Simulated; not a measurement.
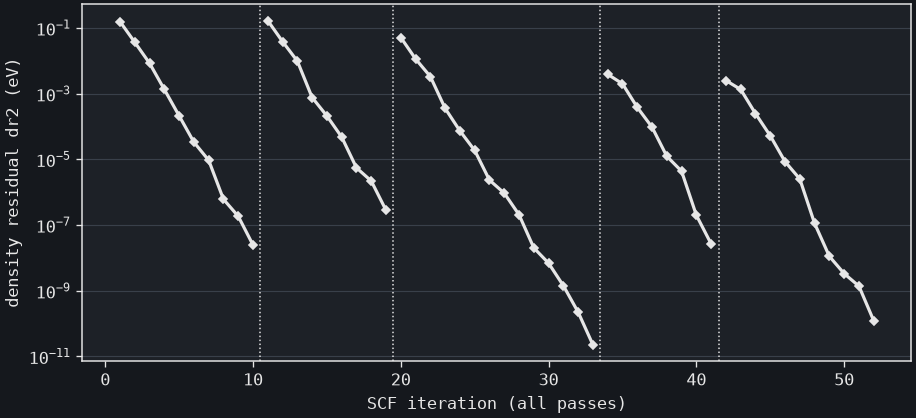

The plot shows the SCF iterations of a calculation: density residual dr2. Each stretch between dotted lines is the SCF of one geometry step of a relaxation. The starting density is a sum of atomic densities corrected by a trained network.

System: W₂SeS₃ (P3m1, 12 atoms in the cell).
Method: DFT, r2SCAN+rVV10, plane waves, PAW; cutoff 500 eV, 12×12×2 k-mesh, Fermi–Dirac smearing of 0.03 eV.

### Did the calculation converge?

It was still iterating, at step 52, when the time limit ended it. There are 5 passes, of 10, 9, 14, 8 and 11 iterations. In pass 5, the residual is still falling at the last step (down to 1.2 × 10⁻¹⁰).

The r2SCAN+rVV10 relaxation behind this was stopped at its time limit after 7.6 min of wall time on 4 threads of Arm Neoverse N1. Shared host; development build.
